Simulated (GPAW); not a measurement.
# Dielectric function and optical constants of BaZrO3

Aim: the dielectric function of BaZrO3, and the optical constants that follow from it.

Calculated with GPAW 26.7.0; DFT, PBE, plane-wave PAW (GPAW data sets), scalar-relativistic, RPA, optical limit.

**1. The starting structure**

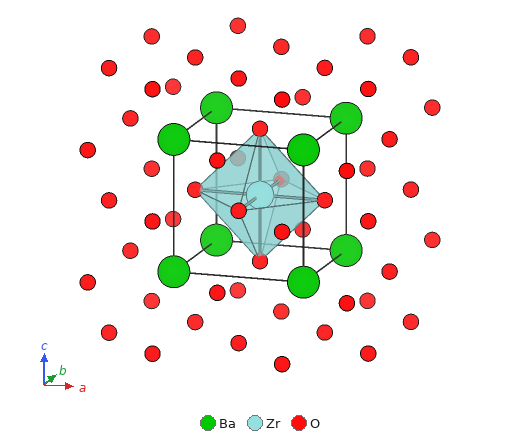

Start, viewed slightly off an axis; barium green, zirconium light teal, oxygen red. Some periodic images of atoms are drawn too.

**2. Ground state**

First the ground state: is it a metal or has it a gap?

This step: DFT, PBE, plane-wave PAW (GPAW data sets), scalar-relativistic, ground state (GPAW 26.7.0).

gs.py

```python
from ase import Atoms
from ase.dft.bandgap import bandgap
from gpaw import GPAW, PW, FermiDirac

atoms = Atoms(['Ba', 'Zr', 'O', 'O', 'O'],
              cell=[[4.191340000000, 0.000000000000, 0.000000000000],
                    [0.000000000000, 4.191340000000, 0.000000000000],
                    [0.000000000000, 0.000000000000, 4.191340000000]],
              scaled_positions=[[0.000000000000, 0.000000000000, 0.000000000000],
                                [0.500000000000, 0.500000000000, 0.500000000000],
                                [0.500000000000, 0.500000000000, 0.000000000000],
                                [0.500000000000, 0.000000000000, 0.500000000000],
                                [0.000000000000, 0.500000000000, 0.500000000000]],
              pbc=[True, True, True])
atoms.calc = GPAW(mode=PW(500), xc='PBE', kpts={'size': (5, 5, 5), 'gamma': True},
                  occupations=FermiDirac(0.05), maxiter=150, txt='gs.txt')
print('energy (eV)', atoms.get_potential_energy())
print('Fermi level (eV)', atoms.calc.get_fermi_level())
print('valence electrons', atoms.calc.get_number_of_electrons())
print('gap (eV)', bandgap(atoms.calc, output=None)[0])
print('direct gap (eV)', bandgap(atoms.calc, direct=True, output=None)[0])
atoms.calc.write('gs.gpw')
```

Command:

```console
$ OMP_NUM_THREADS=1 python gs.py
```

Numbers of over 12 decimals in the logs are rounded to 6 here.

The program printed:

```text
__  _  _
 | _ |_)|_||  |
 |__||  | ||/\| - 26.7.0

Versions:
  Python: 3.12.14
  ASE:    3.29.0
  Numpy:  2.5.5
  Scipy:  1.18.1
  Libxc:  7.0.0

Input parameters:
  mode=PW(ecut=500.0),
  kpts=MonkhorstPack(size=(5, 5, 5), gamma=True),
  maxiter=150,
  occupations=Occupations(name='fermi-dirac', width=0.05, fixmagmom=False),
  xc=XC(name='PBE')

Diagonalizing LCAO Hamiltonian
Converting LCAO to pw mode
    .---------.
   /|         |
  / |         |
 *  |         |
 | O|  Zr     |
 |  .---------.
 | /  OO     /
 |/         /
 Ba--------*

Atoms  # Å, Bohr magnetons
|   | symbol |        x |        y |        z |    initial magnetic moments |
| 0 |     Ba | 0.000000 | 0.000000 | 0.000000 | ( 0.0000,  0.0000,  0.0000) |
| 1 |     Zr | 2.095670 | 2.095670 | 2.095670 | ( 0.0000,  0.0000,  0.0000) |
| 2 |      O | 2.095670 | 2.095670 | 0.000000 | ( 0.0000,  0.0000,  0.0000) |
| 3 |      O | 2.095670 | 0.000000 | 2.095670 | ( 0.0000,  0.0000,  0.0000) |
| 4 |      O | 0.000000 | 2.095670 | 2.095670 | ( 0.0000,  0.0000,  0.0000) |

Unit cell  # Å
| periodic |        x |        y |        z |  lengths |    angles |
|      yes | 4.191340 | 0.000000 | 0.000000 | 4.191340 | 90.000000 |
|      yes | 0.000000 | 4.191340 | 0.000000 | 4.191340 | 90.000000 |
|      yes | 0.000000 | 0.000000 | 4.191340 | 4.191340 | 90.000000 |

Number of symmetries: 48
Symmetry operations  # r_c * U_cc + t_c -> r_c
|    | kind |            matrix            |
|  0 |  E   |  1, 0, 0,  0, 1, 0,  0, 0, 1 |
|  1 |  σ   |  1, 0, 0,  0, 1, 0,  0, 0,-1 |
|  2 |  σ   |  1, 0, 0,  0, 0, 1,  0, 1, 0 |
|  3 |  C4  |  1, 0, 0,  0, 0, 1,  0,-1, 0 |
|  4 |  C4  |  1, 0, 0,  0, 0,-1,  0, 1, 0 |
|  5 |  σ   |  1, 0, 0,  0, 0,-1,  0,-1, 0 |
|  6 |  σ   |  1, 0, 0,  0,-1, 0,  0, 0, 1 |
|  7 |  C2  |  1, 0, 0,  0,-1, 0,  0, 0,-1 |
|  8 |  σ   |  0, 1, 0,  1, 0, 0,  0, 0, 1 |
|  9 |  C2  |  0, 1, 0,  1, 0, 0,  0, 0,-1 |
| 10 |  C3  |  0, 1, 0,  0, 0, 1,  1, 0, 0 |
| 11 |  S6  |  0, 1, 0,  0, 0, 1, -1, 0, 0 |
| 12 |  S6  |  0, 1, 0,  0, 0,-1,  1, 0, 0 |
| 13 |  C3  |  0, 1, 0,  0, 0,-1, -1, 0, 0 |
| 14 |  C4  |  0, 1, 0, -1, 0, 0,  0, 0, 1 |
| 15 |  S4  |  0, 1, 0, -1, 0, 0,  0, 0,-1 |
| 16 |  C3  |  0, 0, 1,  1, 0, 0,  0, 1, 0 |
| 17 |  S6  |  0, 0, 1,  1, 0, 0,  0,-1, 0 |
| 18 |  σ   |  0, 0, 1,  0, 1, 0,  1, 0, 0 |
| 19 |  C4  |  0, 0, 1,  0, 1, 0, -1, 0, 0 |
| 20 |  C2  |  0, 0, 1,  0,-1, 0,  1, 0, 0 |
| 21 |  S4  |  0, 0, 1,  0,-1, 0, -1, 0, 0 |
| 22 |  S6  |  0, 0, 1, -1, 0, 0,  0, 1, 0 |
| 23 |  C3  |  0, 0, 1, -1, 0, 0,  0,-1, 0 |
| 24 |  S6  |  0, 0,-1,  1, 0, 0,  0, 1, 0 |
| 25 |  C3  |  0, 0,-1,  1, 0, 0,  0,-1, 0 |
| 26 |  C4  |  0, 0,-1,  0, 1, 0,  1, 0, 0 |
| 27 |  σ   |  0, 0,-1,  0, 1, 0, -1, 0, 0 |
| 28 |  S4  |  0, 0,-1,  0,-1, 0,  1, 0, 0 |
| 29 |  C2  |  0, 0,-1,  0,-1, 0, -1, 0, 0 |
| 30 |  C3  |  0, 0,-1, -1, 0, 0,  0, 1, 0 |
| 31 |  S6  |  0, 0,-1, -1, 0, 0,  0,-1, 0 |
| 32 |  C4  |  0,-1, 0,  1, 0, 0,  0, 0, 1 |
| 33 |  S4  |  0,-1, 0,  1, 0, 0,  0, 0,-1 |
| 34 |  S6  |  0,-1, 0,  0, 0, 1,  1, 0, 0 |
| 35 |  C3  |  0,-1, 0,  0, 0, 1, -1, 0, 0 |
| 36 |  C3  |  0,-1, 0,  0, 0,-1,  1, 0, 0 |
| 37 |  S6  |  0,-1, 0,  0, 0,-1, -1, 0, 0 |
| 38 |  σ   |  0,-1, 0, -1, 0, 0,  0, 0, 1 |
| 39 |  C2  |  0,-1, 0, -1, 0, 0,  0, 0,-1 |
| 40 |  σ   | -1, 0, 0,  0, 1, 0,  0, 0, 1 |
| 41 |  C2  | -1, 0, 0,  0, 1, 0,  0, 0,-1 |
| 42 |  C2  | -1, 0, 0,  0, 0, 1,  0, 1, 0 |
| 43 |  S4  | -1, 0, 0,  0, 0, 1,  0,-1, 0 |
| 44 |  S4  | -1, 0, 0,  0, 0,-1,  0, 1, 0 |
| 45 |  C2  | -1, 0, 0,  0, 0,-1,  0,-1, 0 |
| 46 |  C2  | -1, 0, 0,  0,-1, 0,  0, 0, 1 |
| 47 |  i   | -1, 0, 0,  0,-1, 0,  0, 0,-1 |

BZ-sampling:
  Number of BZ points: 125
  Number of IBZ points: 10

  Monkhorst-Pack size: [5, 5, 5]
  Monkhorst-Pack shift: [0, 0, 0]

K-points  # in reciprocal-cell coordinates
|   |                                coordinates |     weight |
| 0 | (  0.00000000,   0.00000000,   0.00000000) | 0.00800000 |
| 1 | (  0.20000000,   0.00000000,   0.00000000) | 0.04800000 |
| 2 | (  0.20000000,   0.20000000,   0.00000000) | 0.09600000 |
| 3 | (  0.20000000,   0.20000000,   0.20000000) | 0.06400000 |
| 4 | (  0.40000000,   0.00000000,   0.00000000) | 0.04800000 |
| 5 | (  0.40000000,   0.20000000,   0.00000000) | 0.19200000 |
| 6 | (  0.40000000,   0.20000000,   0.20000000) | 0.19200000 |
| 7 | (  0.40000000,   0.40000000,   0.00000000) | 0.09600000 |
| 8 | (  0.40000000,   0.40000000,   0.20000000) | 0.19200000 |
| 9 | (  0.40000000,   0.40000000,   0.40000000) | 0.06400000 |

Plane wave coefficients: 1887
Cutoff: 500.0 eV

Spin-components: 1 (collinear spins)
Bands:           28
Projectors:      27
Spin-degeneracy: 2
Datatype:        complex128

Parallelization:
  kpt:    1
  domain: 1
  band:   1

Density:
  Valence electrons: 40.0
  Components: 1
  Grid points: [24 24 24]
  Charge: 0.0  # |e|

Potential:
  Grid points: [24 24 24]

species:
  Ba:
    name:    Barium
    id:
    Z:       56.0
    valence: 10
    core:    46
    charge:  0.0  # [|e|]
    compensation charges:
      type: gauss
      rc: 0.37  # [Å]
      lmax: 2
    cutoffs:
      filter: 2.06  # [Å]
      core: 2.33  # [Å]
    projectors
    | kind |    occ | energy [eV] | rcut [Å] |
    |   5s |  2.000 |     -33.644 |    1.164 |
    |   6s |  2.000 |      -3.229 |    1.164 |
    |   5p |  6.000 |     -18.744 |    1.164 |
    |    p |        |       0.000 |    1.164 |
    |    d |        |       0.000 |    1.164 |
    |    d |        |      27.211 |    1.164 |

    Using partial waves for Ba as LCAO basis

  Zr:
    name:    Zirconium
    id:
    Z:       40.0
    valence: 12
    core:    28
    charge:  0.0  # [|e|]
    compensation charges:
      type: gauss
      rc: 0.40  # [Å]
      lmax: 2
    cutoffs:
      filter: 2.39  # [Å]
      core: 1.59  # [Å]
    projectors
    | kind |    occ | energy [eV] | rcut [Å] |
    |   4s |  2.000 |     -54.478 |    1.323 |
    |   5s |  2.000 |      -4.438 |    1.323 |
    |   4p |  6.000 |     -32.467 |    1.334 |
    |   5p |  0.000 |      -1.470 |    1.334 |
    |   4d |  2.000 |      -3.600 |    1.244 |
    |    d |        |      23.611 |    1.244 |

    Using partial waves for Zr as LCAO basis

  O:
    name:    Oxygen
    id:
    Z:       8.0
    valence: 6
    core:    2
    charge:  0.0  # [|e|]
    compensation charges:
      type: gauss
      rc: 0.21  # [Å]
      lmax: 2
    cutoffs:
      filter: 1.17  # [Å]
      core: 0.83  # [Å]
    projectors
    | kind |    occ | energy [eV] | rcut [Å] |
    |   2s |  2.000 |     -23.961 |    0.688 |
    |   2p |  4.000 |      -9.029 |    0.598 |
    |    s |        |       3.251 |    0.688 |
    |    p |        |      18.182 |    0.598 |
    |    d |        |       0.000 |    0.619 |

    Using partial waves for O as LCAO basis

Reference energy: -325293.970650  # eV

eigensolver:
  PPCG
  Converge bands: occupied
  niter=2

density mixing:
  MSR1-Mixer
  Pratt-step length: 0.05
  Maximum mixing coefficient: 0.75
  Old densities: 10
  SVD Regularization: 0.005
  Good broyden scale: 1.0
  Trust region scale: 1.0
  Backstep threshold: 4.0
  History deletion threshold: 6.0
  Fourier metric: weight=20.0, sigma=0.015

occupation numbers:
  Fermi-Dirac:
    width: 0.0500  # eV

poisson solver:
  ecut: 4000.0  # eV

xc functional:
  name: PBE with 2 nearest neighbor stencil

convergence criteria:
- Maximum [total energy] change in last 3 cyles: 0.0005 eV / valence electron
- Maximum integral of absolute [dens]ity change: 0.0001 electrons / valence electron
- Maximum integral of absolute [eigenst]ate change: 4e-08 eV^2 / valence electron
maximum number of iterations: 150

SCF iterations
|iter     |      energy | eigst |  dens |
|iter:   1||  -44.427827 | +0.10 |       |
|iter:   2||  -43.138445 | -1.39 | -0.88 |
|iter:   3||  -40.081797 | -0.32 | -0.94 |
|iter:   4||  -40.069622 | -1.97 | -1.50 |
|iter:   5||  -40.078224c| -2.81 | -1.72 |
|iter:   6||  -40.079228c| -4.20 | -2.56 |
|iter:   7||  -40.079353c| -5.27 | -3.07 |
|iter:   8||  -40.079362c| -6.30 | -3.67 |
|iter:   9||  -40.079362c| -7.79c| -4.63c|

Converged in 9 steps
SCF loop duration: 10.121 s (1.125 s/step)
Energy contributions relative to reference atoms: (reference = -325293.970650)

Energy contributions:
  Kinetic:          36.648739
  Coulomb:         -37.796806
  Zero:              0.187636
  External:          0.000000
  Xc:              -39.118931
  Entropy:          -0.000000
  Spinorbit:         0.000000
  ----------------------------
  Free energy:     -40.079362
  Extrapolated:    -40.079362

dipole moment: (-37.144108, -37.144108, -37.144108)  # |e|*Ang

Fermi level: 8.201
Eigenvalues  # (at kpt = [0.000, 0.000, 0.000])
| band index |      eig [eV] | occ [0-2] |
|          0 |       -39.807 |     2.000 |
|        ... |               |           |
|         12 |         5.779 |     2.000 |
|         13 |         5.779 |     2.000 |
|         14 |         6.234 |     2.000 |
|         15 |         6.234 |     2.000 |
|         16 |         6.234 |     2.000 |
|         17 |         7.019 |     2.000 |
|         18 |         7.019 |     2.000 |
|         19 |         7.019 |     2.000 |
|         20 |        10.423 |     0.000 |
|         21 |        10.423 |     0.000 |
|         22 |        10.423 |     0.000 |
|         23 |        11.907 |     0.000 |
|         24 |        11.907 |     0.000 |
|         25 |        13.143 |     0.000 |
|         26 |        14.652 |     0.000 |
|         27 |        14.652 |     0.000 |

Gap: 3.306 eV
Transition (v -> c):
  (s=0, k=9, n=19, [0.40, 0.40, 0.40]) -> (s=0, k=0, n=20, [0.00, 0.00, 0.00])
Direct/indirect transitions are different
Direct gap: 3.404 eV
Transition at: (s=0, k=0, n=19, [0.00, 0.00, 0.00])

--- standard output ---
energy (eV) -40.079362
Fermi level (eV) 8.201034
valence electrons 40.0
gap (eV) 3.306221
direct gap (eV) 3.404488
```

Elapsed: 12 s, on 1 thread of Arm Neoverse V1, shared host; peak memory 0.16 GiB.

This step gave:

```
energy                 : -40.08 eV
Fermi energy           : 8.201 eV
gap on the k-mesh      : 3.306 eV
direct gap on the mesh : 3.404 eV
electrons              : 40
```

There is a gap, 3.31 eV on this mesh (points off the mesh can give less), so no carriers' term is needed.

**3. Bands for the response**

At the fixed density, many empty bands are solved on the mesh of the response, since the spectrum sums over them.

This step: DFT, PBE, plane-wave PAW (GPAW data sets), scalar-relativistic, bands at fixed density (GPAW 26.7.0).

nscf.py

```python
from ase.dft.bandgap import bandgap
from gpaw import GPAW, FermiDirac

calc = GPAW('gs.gpw').fixed_density(kpts={'size': (8, 8, 8), 'gamma': True}, nbands=52, convergence={'bands': 46},
                                    occupations=FermiDirac(0.001), txt='nscf.txt')
print('gap (eV)', bandgap(calc, output=None)[0])
print('direct gap (eV)', bandgap(calc, direct=True, output=None)[0])
print('top band over the Fermi level (eV)', min(calc.get_eigenvalues(kpt=k)[45] for k in range(len(calc.get_ibz_k_points()))) - calc.get_fermi_level())
calc.write('full.gpw', mode='all')
```

Command:

```console
$ OMP_NUM_THREADS=1 python nscf.py
```

The program printed:

```text
Diagonalizing LCAO Hamiltonian
Converting LCAO to pw mode
convergence criteria:
- Maximum integral of absolute [eigenst]ate change: 4e-08 eV^2 / valence electron
maximum number of iterations: 150

SCF iterations
|iter     |      energy | eigst |  dens |
|iter:   1||             | +3.10 |       |
|iter:   2||             | +1.96 |       |
|iter:   3||             | +1.02 |       |
|iter:   4||             | -0.11 |       |
|iter:   5||             | -1.03 |       |
|iter:   6||             | -2.12 |       |
|iter:   7||             | -3.04 |       |
|iter:   8||             | -4.12 |       |
|iter:   9||             | -5.03 |       |
|iter:  10||             | -6.01 |       |
|iter:  11||             | -6.70 |       |
|iter:  12||             | -7.34 |       |
|iter:  13||             | -7.82c|       |
SCF steps: 13
  __  _  _
 | _ |_)|_||  |
 |__||  | ||/\| - 26.7.0

Versions:
  Python: 3.12.14
  ASE:    3.29.0
  Numpy:  2.5.5
  Scipy:  1.18.1
  Libxc:  7.0.0

Input parameters:
  mode=PW(ecut=500.0),
  convergence={'bands': 46},
  gpts=array([24, 24, 24]),
  kpts=MonkhorstPack(size=(8, 8, 8), gamma=True),
  maxiter=150,
  nbands=52,
  occupations=Occupations(name='fermi-dirac', width=0.001, fixmagmom=False),
  parallel={},
  xc=XC(name='PBE')

--- standard output ---
gap (eV) 3.198991
direct gap (eV) 3.404488
top band over the Fermi level (eV) 21.043128
```

Elapsed: 78 s, on 1 thread; peak memory 0.24 GiB.

Read-outs, printed or worked out from the files:

```
gap on the k-mesh : 3.199 eV
```

**4. Dielectric function, RPA**

Local fields let the induced charge screen the field inside the cell, which as a rule lowers ε, most along directions where the density is uneven.

This step: DFT, PBE, plane-wave PAW (GPAW data sets), scalar-relativistic, RPA, optical limit (GPAW 26.7.0).

df.py

```python
from gpaw.response.df import DielectricFunction

df = DielectricFunction('full.gpw', frequencies={'type': 'nonlinear', 'domega0': 0.03, 'omega2': 8},
                        ecut=60,
                        eta=0.1,
                        nbands=46,
                        txt='df.txt')
for direction in ['x']:
    df.get_dielectric_function(xc='RPA', direction=direction, filename=f'df_{direction}.csv')
```

Command:

```console
$ OMP_NUM_THREADS=1 python df.py
```

The program printed:

```text
Using integrator: PointIntegrator
NonLinearFrequencyDescriptor(from 0.000 to 73.623 eV, 511 points)
Nonperiodic BCs:  [False False False]
Using integrator: PointIntegrator
NonLinearFrequencyDescriptor(from 0.000 to 73.623 eV, 511 points)
Nonperiodic BCs:  [False False False]

Calculating chi0 body with:
    Ground state adapter containing:
    Number of spins: 1
    Number of kpoints: 512
    Number of irreducible kpoints: 35
    Number of completely occupied states: 20
    Number of partially occupied states: 20

    Linear response parametrization:
    q_c: [0.0, 0.0, 0.0]
    Number of frequency points: 511
    Planewave cutoff: 60.0
    Number of bands: 46
    Number of planewaves: 81
    Broadening (eta): 0.1

Integrating chi0 body.

Symmetries of q_c:
    Direct symmetries (Uq -> q): 48
    Indirect symmetries (TUq -> q): 0
In total 48 allowed symmetries.

35 groups of equivalent kpoints. 93.1640625% reduction.

Integral kind: spectral function

Calculating chi0 optical extensions with:
    Ground state adapter containing:
    Number of spins: 1
    Number of kpoints: 512
    Number of irreducible kpoints: 35
    Number of completely occupied states: 20
    Number of partially occupied states: 20

    Linear response parametrization:
    Number of frequency points: 511
    Planewave cutoff: 60.0
    Number of bands: 46
    Number of planewaves: 81
    Broadening (eta): 0.1
Integrating chi0 head and wings.

Symmetries of q_c:
    Direct symmetries (Uq -> q): 48
    Indirect symmetries (TUq -> q): 0
In total 48 allowed symmetries.

35 groups of equivalent kpoints. 93.1640625% reduction.

Integral kind: spectral function wings
```

Run time: 17 s. Hardware: 1 thread; peak memory 0.45 GiB.

This step gave:

* electronic dielectric constant ε∞, mean over x, y and z (by symmetry where fewer were run): 4.531
* main peak of Im epsilon, first axis: 6.318 eV
* centre of weight of the strongest loss peak in the window: 12.88 eV

The Im ε, E ∥ x has structure finer than the step of the table below, so its rows give means over 2 eV, whole bins alone (the curve runs from 0 to 21.0 eV). Peaks (eV: height): 4.7: 3.38, 6.3: 8.37, 7.8: 6.67, 9.5: 5.96.

Values under the direct gap are tails of Lorentzian lines. Table of Im ε, E ∥ x by photon energy; means over each step:

```csv
photon energy (eV),"Im ε, E ∥ x"
2,0.0392
4,1.18
6,5.00
8,4.47
10,4.51
12,1.28
14,1.19
16,1.18
18,1.38
```

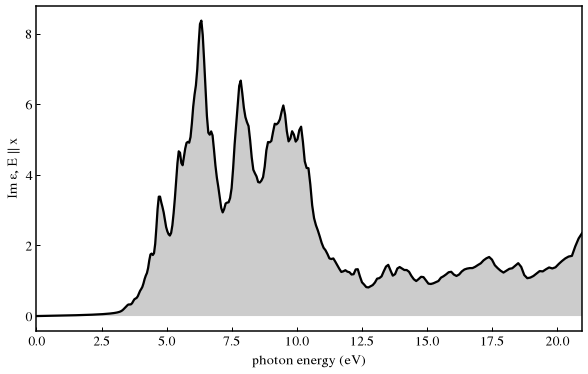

Im ε, E ∥ x, plotted against photon energy.

Re ε, E ∥ x against photon energy:

```csv
photon energy (eV),"Re ε, E ∥ x"
0,4.53
2,4.83
4,6.62
6,6.60
8,1.72
10,-0.216
12,-0.195
14,0.635
16,1.01
18,0.901
20,1.25
```

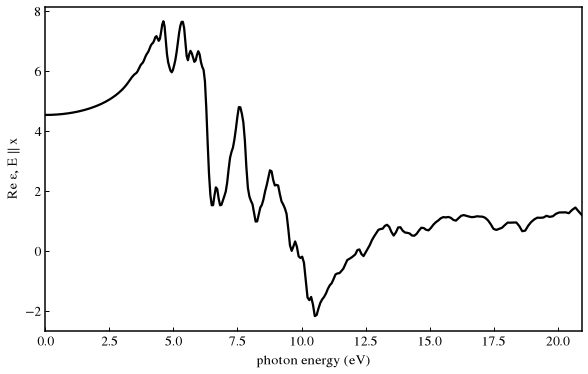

Re ε, E ∥ x, plotted against photon energy.

The loss function −Im 1/ε at q → 0, E ∥ x has structure finer than the step of the table below, so its rows give means over 1 eV, whole bins alone (the curve runs from 0 to 21.0 eV). Peaks (eV: height): 12.7: 1.16, 14.5: 0.744, 18.7: 0.647.

Values under the direct gap are tails of Lorentzian lines. Loss function −Im 1/ε at q → 0, E ∥ x against energy loss; means over each step:

```csv
energy loss (eV),"loss function −Im 1/ε at q → 0, E ∥ x"
1,6.7e-4
2,0.00150
3,0.00375
4,0.0185
5,0.0526
6,0.0852
7,0.174
8,0.160
9,0.175
10,0.194
11,0.359
12,0.757
13,0.786
14,0.642
15,0.599
16,0.450
17,0.440
18,0.530
19,0.519
20,0.403
```

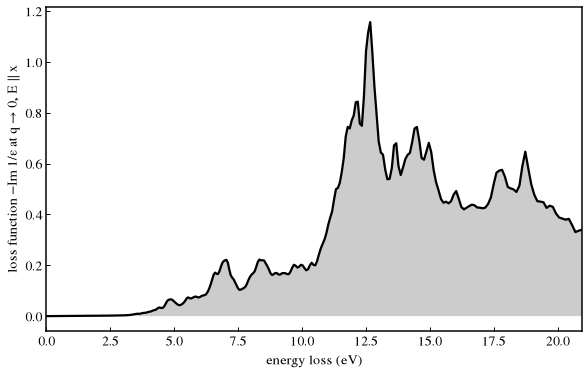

Loss function −Im 1/ε at q → 0, E ∥ x against energy loss.

The reflectivity at normal incidence, E ∥ x has structure finer than the step of the table below, so its rows give means over 1 eV, whole bins alone (the curve runs from 0 to 21.0 eV). Peaks (eV: height): 6.3: 33.4, 7.8: 29.5, 10.6: 45.1, 17.5: 10.6.

The reflectivity at normal incidence, E ∥ x by photon energy; means over each step:

```csv
photon energy (eV),"reflectivity at normal incidence, E ∥ x (%)"
1,13.3
2,14.1
3,15.9
4,19.6
5,22.6
6,28.2
7,20.9
8,25.7
9,24.5
10,34.5
11,39.0
12,22.9
13,8.86
14,9.08
15,5.64
16,5.87
17,8.13
18,8.16
19,6.78
20,7.55
```

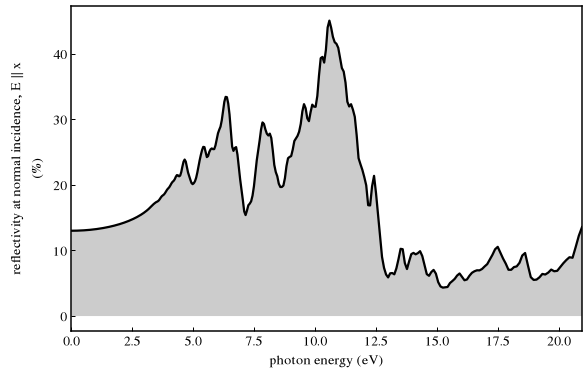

Reflectivity at normal incidence, E ∥ x against photon energy.

Refractive index n and extinction k against photon energy:

```csv
photon energy (eV),n,k
0,2.13,0
2,2.20,0.00787
4,2.58,0.143
6,2.77,1.04
8,1.97,1.46
10,1.54,1.61
12,0.730,0.853
14,1.03,0.660
16,1.14,0.528
18,1.11,0.570
20,1.26,0.569
```

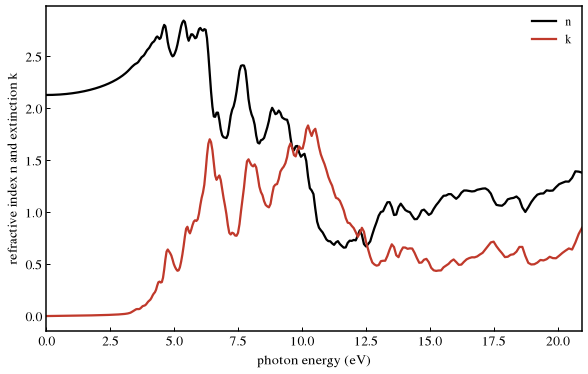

Refractive index n and extinction k against photon energy.

From ε follow the optical constants at some laser and lamp lines:

```csv
wavelength (nm),n,k,R (%),1/α
1064,2.15,0.004,13.3,22 µm
633,2.20,0.008,14.0,6.6 µm
532,2.23,0.010,14.5,4.2 µm
450,2.28,0.015,15.2,2.5 µm
405,2.33,0.020,16.0,1.6 µm
365,2.41,0.048,17.1,603 nm
308,2.58,0.148,19.7,165 nm
```

Below the direct gap, k and the depth come from the tails of the Lorentzian lines, not from transitions.

Rows near the edge hang on the gap, which this functional as a rule makes too small, and phonon-assisted absorption is left out.

**5. Outcome**

```json
{
  "electronic dielectric constant ε∞, mean over x, y and z (by symmetry where fewer were run) (RPA)": "4.53",
  "main peak of Im epsilon, first axis": "6.32 eV",
  "centre of weight of the strongest loss peak in the window, first axis": "12.9 eV"
}
```

**Reading.** At this level (PBE, RPA) BaZrO3 has ε∞ = 4.53 and n = 2.14 at 1550 nm, and Im ε peaks at 6.3 eV. On the mesh the gap is 3.20 eV and the least direct gap 3.40 eV, so on this mesh the band edges lie at different points. Local fields change the static value along x from 4.78 to 4.53 (-5 %). Distinct maxima of Im ε, read by a parabola through the highest points, lie at 6.32 eV (8.4), 7.83 eV (6.7), 9.48 eV (6.0) and 10.14 eV (5.4). Excitons and phonon-assisted transitions are missing; PBE gaps are as a rule too small, which pulls the onset down and ε∞ up. Spin-orbit coupling is left out although heavy atoms are present. The sum runs over mesh points, so small or evenly spaced maxima can still be ripples of the mesh. The curves end at 21 eV, about where the summed bands run out. In this version of GPAW the matrix elements of the optical limit are incomplete, which can lower ε − 1 by up to a tenth where first-row anions or d states rule, and shift it by more in d metals.

[Machine, clock and banner lines and Python warnings are left out of the logs.]

[Logs are printed without paths, hosts, clocks, repeated set-up lines and the standing remarks that a program may print on its own settings, such as how far it seeks lower states.]

[Hosts, paths, dates, database ids (printed as entryN), source tags and the programs' standing remarks are cut or masked in the printed files.]
